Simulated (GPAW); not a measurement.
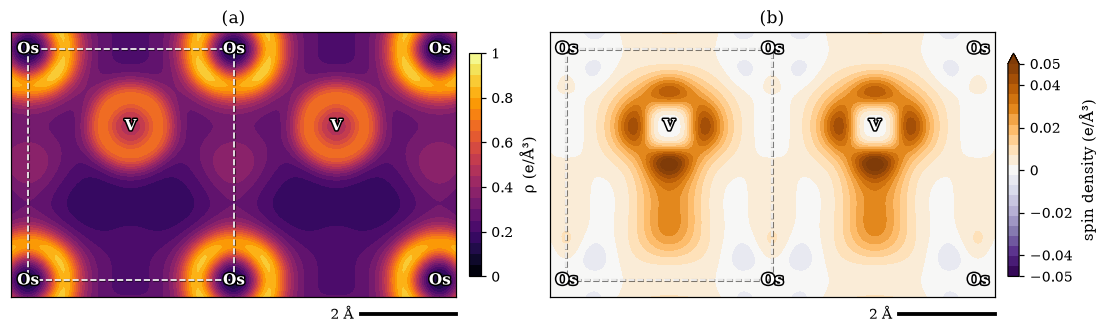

*VOs. (a) valence electron density; (b) spin density on the (110) plane of the conventional cell.*

Space group P-6m2; a structure from a database of computed crystals, not necessarily the ambient phase; computed pressure about −25 GPa in this cell; spin-polarised.

Theory: GPAW Kohn-Sham DFT of a periodic cell, LDA, GPAW PAW data sets (gpaw-data 1.2.1) in GPAW 26.7.0.

Core electrons are frozen (PAW), and the valence fields are smoothed inside the atomic spheres.

**What does the map show?**

The plane passes through Os and V nuclei.
V–Os (2.70 Å): ρ is about 0.37 e/Å³ halfway.
Between the atoms the lowest density in this plane is 0.16 e/Å³.
The spin density sits on V: +0.5 μB in one cell of 2 atoms: parallel moments, as they must be, since the calculation's own cell holds one magnetic site. The cell of the calculation (2 atoms) carries 0.6 μB of net spin moment.

Run time: the GPAW run behind this (2 atoms in its input) needed 76 s of wall time on one thread of Arm Neoverse V1. The host was shared, so the time is rough.
